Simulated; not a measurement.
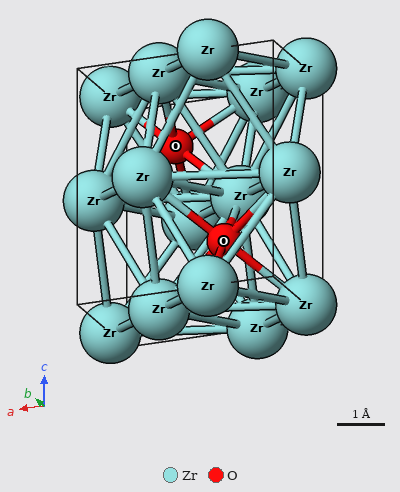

**Figure 1.** The structure (ball-and-stick view of the cell of the calculation, seen at an oblique angle). An atom can appear more than once, as a periodic image.

Run report: Zr3O, single-point calculation

System: Zr3O (P6₃22, 8 atoms in the cell).
Method: DFT PBE, scalar-relativistic, plane waves, PAW, no spin polarisation.

The structure derives from an entry of the Crystallography Open Database. Figures and captions count atoms from 1; the log counts them from 0 in places.

## The program's output
```
Engine: dft, x86_64-unknown-linux-gnu
Pseudopotentials: kind: paw
Pseudopotential: Zr, paw, valence charge 12, recommended cutoff 420 eV (normal), Zr.paw
Pseudopotential: O, paw, valence charge 6, recommended cutoff 420 eV (normal), O.paw
Functional definition: PBE
  parameter kappa = 0.804
  parameter beta = 0.06672455060314922
  exchange = pbe_x(kappa = kappa, mu = beta*pi^2/3)
  correlation = pbe_c(beta = beta)
Crystal: 8 atoms, lattice volume = 141.684 Å³
Basis set: ecut = 420 eV, 2777 PW (Γ), exchange–correlation on 80×80×72 points (8 copies of the dense FFT grid, shifted against one another)
Bands: 51, of which v1, the nominal top of the filled ones, is band 42 counted from 1 (41 counted from 0)
Symmetry: 12 space group operations
Space group: P6322 (ITA 182), of the structure as read, at distance tolerance 5.2e-5 Å
k-points: 21 of 144 (time reversal used)
Non-local potential: Zr, projectors of the file, l = 0: 3, l = 1: 2, l = 2: 2, l = 3: 2
Non-local potential: O, projectors of the file, l = 0: 2, l = 1: 2, l = 2: 1
PAW form: soft (Blöchl's): semilocal exchange-correlation on the pseudo side does not see the compensation charge
PAW one-centre angular grid: Zr, 590 points (default); XC on 64 Gauss nodes
PAW one-centre angular grid: O, 110 points (default); XC on 64 Gauss nodes
Initial density: superposition of atomic densities (neutral atoms: chi_scale 0, normalization atom), corrected by the library's trained network
Initial wavefunctions: pseudopotential atomic-orbital guess
Functional: x = pbe(κ = 0.804, μ = 0.2195149727645171), c = pbe(β = 0.06672455060314922)
SCF iter   1: F=—  HF=-26244.033149 eV  |F-HF|=—  |Δ(HF+E_count)|=         —  Δρ=8.02e-3  dr2=1.14e-1  ethr=1.77e-3  ⟨swp⟩=5.9  Hψ=4253  notcnv=0
preconditioner: auto → Kerker (q_TF=auto, 2.501 Å⁻¹)  [metal: Δε(μ)=0.009 eV  Ē_g=4.917 eV  σ=0.100 eV  W_gap=0.05  n_scr=28 (ndim 8)  ℏωp=17.6 eV  f_vac=0.000  D(μ)=3.16/eV (n_scr^D=20)]
SCF iter   2: F=—  HF=-26244.014519 eV  |F-HF|=—  |Δ(HF+E_count)|=   1.86e-2  Δρ=3.71e-3  dr2=2.74e-2  ethr=1.35e-4  ⟨swp⟩=2.0  Hψ=1374  notcnv=0  defer=1
SCF iter   3: F=—  HF=-26244.010855 eV  |F-HF|=—  |Δ(HF+E_count)|=   3.66e-3  Δρ=1.75e-3  dr2=9.30e-3  ethr=3.26e-5  ⟨swp⟩=2.0  Hψ=1303  notcnv=0  defer=1
SCF iter   4: F=—  HF=-26244.008976 eV  |F-HF|=—  |Δ(HF+E_count)|=   1.88e-3  Δρ=3.95e-4  dr2=2.87e-4  ethr=1.11e-5  ⟨swp⟩=2.0  Hψ=1363  notcnv=0  defer=1
SCF iter   5: F=—  HF=-26244.008922 eV  |F-HF|=—  |Δ(HF+E_count)|=   5.45e-5  Δρ=7.01e-5  dr2=6.65e-6  ethr=3.41e-7  ⟨swp⟩=3.0  Hψ=1952  notcnv=0  defer=1
SCF iter   6: F=—  HF=-26244.008868 eV  |F-HF|=—  |Δ(HF+E_count)|=   5.35e-5  Δρ=1.95e-5  dr2=5.34e-7  ethr=7.92e-9  ⟨swp⟩=2.0  Hψ=1365  notcnv=0  defer=1
SCF iter   7: F=-26244.008868 eV  HF=-26244.008868 eV  |F-HF|=4.00e-10  |Δ(HF+E_count)|=   1.08e-9  Δρ=3.75e-6  dr2=1.79e-8  ethr=1.19e-10  ⟨swp⟩=9.8  Hψ=4558  notcnv=0
SCF 1 converged in 7 iterations: F = -26244.008868 eV  dr2 = 1.79e-8
  greatest PAW one-centre occupation: 0.996 electrons in one spin orbital (limit 2), on the Zr atom at site 1 (counted from 0), in its partial waves of l = 0
```

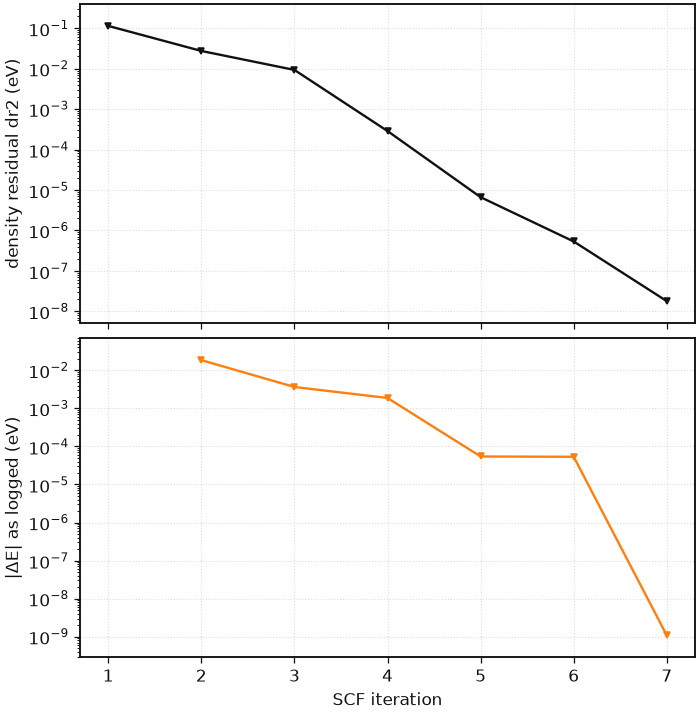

**Figure 2.** Convergence of the self-consistent field: density residual dr2 and size of the energy change against the SCF iteration. The residual falls at every step.

```
SCF converged after 7 iterations
Free energy (F): -26244.008868 eV
Harris-Foulkes:  -26244.008868 eV  (|F-HF|=4.00e-10)
Internal energy: -26243.992809 eV  (E = F + TS)
E sigma→0 (E₀):  -26244.000839 eV
Entropy (-TS):   -0.016059 eV (-2.007 meV/atom)
Fermi energy:    14.972134 eV
--- Per-component energies (eV) ---
  E_band       = -483.456976
  E_kinetic    = 2355.892959
  E_local      = -4275.895185  (includes V_loc(G=0)·N_el)
  E_nonlocal   = 573.754764
  E_hartree    = 1377.387879
  E_xc         = -1121.329332
  E_vxc        = -1339.192931  (∫ρ·V_xc dr)
  E_paw        = -18039.620824  (= ΣΔE_a)
  E_vpaw       = -552.795522  (= ΣTr[D̂ρ^β])
  E_aug_tail   = 0.005011  (compensation charges beyond the density's cutoff)
  E_ewald      = -7114.188081
  E_smearing   = -0.016059  (= −TS)
  E_closure    = -0.000000  (closes the sum)
  Σ components = -26244.008868   (vs F -26244.008868, Δ=0.00e0)
--- Forces (eV/Å), atoms counted from 1 ---
  atom   1  Zr     0.47165367     0.00000000    -0.00000000
  atom   2  Zr     0.23582684     0.40846406     0.00000000
  atom   3  Zr    -0.23582684     0.40846406     0.00000000
  atom   4  Zr    -0.47165367    -0.00000000     0.00000000
  atom   5  Zr    -0.23582684    -0.40846406     0.00000000
  atom   6  Zr     0.23582684    -0.40846406     0.00000000
  atom   7  O      0.00000000     0.00000000    -0.00000000
  atom   8  O     -0.00000000    -0.00000000     0.00000000
  max |Σ_I F_I| component: 6.01e-17 eV/Å
--- Stress (GPa, compression-positive) ---
        1.672932       0.000000       0.000000
       -0.000000       1.672932      -0.000000
       -0.000000       0.000000       2.223194
  P = ⅓ Tr σ = 1.8564 GPa (18.564 kbar)
--- Band table (eV; the first three rows and the last of 21) ---
  k-point 0: bands = ["-33.9192", "-33.7665", "-33.7476", "-33.7476", "-33.7458", "-33.7458", "-12.9148", "-12.2249", "-12.1977", "-12.0678", "-12.0678", "-12.0598", "-12.0598", "-11.9497", "-11.8500", "-11.8500", "-11.8395", "-11.8395", "-11.8207", "-11.5740", "-11.5740", "-11.4545", "-11.4500", "-11.4500", "-5.5500", "-4.6736", "7.8658", "8.2671", "8.2671", "8.5025", "8.5025", "8.8197", "10.3373", "13.1082", "13.5146", "13.5802", "13.5802", "13.5975", "13.9871", "13.9871", "15.0744", "15.5977", "15.5977", "15.7221", "15.7787", "15.7787", "16.3228", "16.3228", "16.8559", "16.8559", "17.3854"]
  k-point 1: bands = ["-33.8972", "-33.7892", "-33.7487", "-33.7473", "-33.7460", "-33.7447", "-12.7756", "-12.2723", "-12.2719", "-12.2154", "-12.1160", "-12.0757", "-12.0695", "-12.0289", "-11.8741", "-11.8132", "-11.8056", "-11.6601", "-11.6560", "-11.6035", "-11.5510", "-11.5483", "-11.4668", "-11.4637", "-5.3962", "-4.7802", "7.8172", "7.9531", "7.9570", "8.5706", "8.7142", "8.9209", "10.9845", "13.1402", "13.5237", "13.6561", "13.7616", "13.8110", "14.0548", "14.3739", "14.8349", "15.1535", "15.2835", "15.3107", "15.4300", "15.6610", "16.3906", "16.7379", "17.1279", "17.2158", "17.4555"]
  k-point 2: bands = ["-33.8435", "-33.8435", "-33.7485", "-33.7485", "-33.7447", "-33.7447", "-12.4455", "-12.4455", "-12.3600", "-12.3600", "-12.1474", "-12.1474", "-11.9937", "-11.9937", "-11.8925", "-11.8925", "-11.7235", "-11.7235", "-11.5835", "-11.5835", "-11.5012", "-11.5012", "-11.4972", "-11.4972", "-5.0650", "-5.0650", "7.6669", "7.6669", "8.2104", "8.2104", "8.9658", "8.9658", "12.3273", "12.3273", "13.6849", "13.6849", "13.8994", "13.8994", "14.7413", "14.7413", "14.8992", "14.8992", "14.9710", "14.9710", "15.0079", "15.0079", "16.6097", "16.6097", "16.9378", "16.9378", "17.3119"]
  k-point 20: bands = ["-33.7827", "-33.7827", "-33.7778", "-33.7778", "-33.7769", "-33.7769", "-12.6305", "-12.6305", "-12.2156", "-12.2156", "-12.1470", "-12.1470", "-11.8683", "-11.8683", "-11.7826", "-11.7826", "-11.6621", "-11.6621", "-11.6198", "-11.6198", "-11.6050", "-11.6050", "-11.6007", "-11.6007", "-5.0913", "-5.0913", "8.2276", "8.2276", "8.2600", "8.2600", "8.4832", "8.4832", "12.5951", "12.5951", "12.8501", "12.8501", "13.9606", "13.9606", "13.9720", "13.9720", "14.3644", "14.3644", "15.2082", "15.2082", "16.1087", "16.1087", "16.8998", "16.8998", "16.9937", "16.9938", "18.0834"]
```

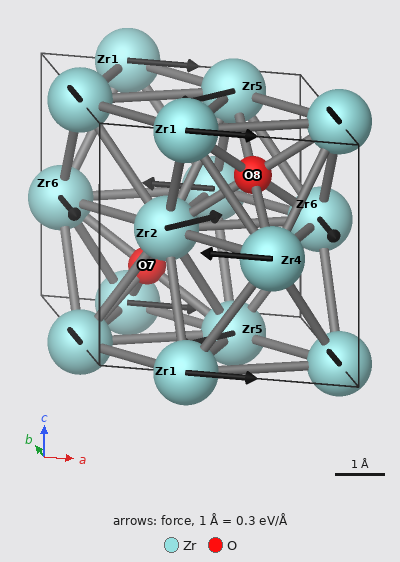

**Figure 3.** Forces on the atoms as black arrows (ball-and-stick view of the cell of the calculation, seen slightly off an axis; atoms are numbered from 1 in the order of the input). The largest act on all 6 Zr atoms (0.47 eV/Å). The geometry is not a stationary point of this energy.

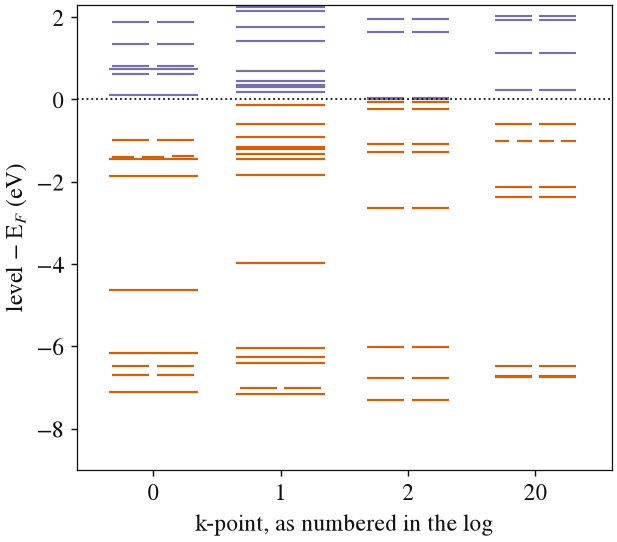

**Figure 4.** Kohn–Sham levels near the Fermi level (dotted) at the few k-points that the log prints; levels within 0.02 eV of each other stand side by side. The system is metallic on the full mesh.

This output came from the following input.

## Input file
```yaml
crystal:
  lattice:
    - [5.6172009101, 0.0, 0.0]
    - [-2.8086004551, 4.8646386863, 0.0]
    - [0.0, 0.0, 5.185]
  atoms:
    - { symbol: Zr, position: [0.3333, 0.0, 0.0] }
    - { symbol: Zr, position: [0.3333, 0.3333, 0.5] }
    - { symbol: Zr, position: [0.0, 0.3333, 0.0] }
    - { symbol: Zr, position: [0.6667, 0.0, 0.5] }
    - { symbol: Zr, position: [0.6667, 0.6667, 0.0] }
    - { symbol: Zr, position: [0.0, 0.6667, 0.5] }
    - { symbol: O, position: [0.3333333333, 0.6666666667, 0.25] }
    - { symbol: O, position: [0.6666666667, 0.3333333333, 0.75] }
basis:
  ecutwfc: 420
kpoints:
  mp_grid: { grid: [6, 6, 4] }
hamiltonian:
  xc: pbe
scf:
  occupations: { method: gaussian, width: 0.1 }
output:
  forces: true
  stress: true
  eigenvalues: true
```

Launch command:
```bash
dft run input.yaml --threads 2 --pin off --max-ram 5120MiB --backend cpu --events-out ev --progress --plain --runs-dir out
```

## Results in brief

- outcome: converged
- space group (tolerance 0.01 Å): P6₃22 (182)
- electrons treated: 84
- free energy: −26244.0089 eV
- Fermi energy: 14.972 eV
- gap on the k-point mesh: none (metallic)
- pressure: 1.86 GPa
- largest force (length of the vector): 0.472 eV/Å
- hardware: 2 threads of Intel Xeon @ 2.50GHz (Skylake/Cascade Lake), 32 GiB of memory available, shared host
- wall time: 8.4 s (CPU time 16 s)
- peak memory: 0.49 GiB
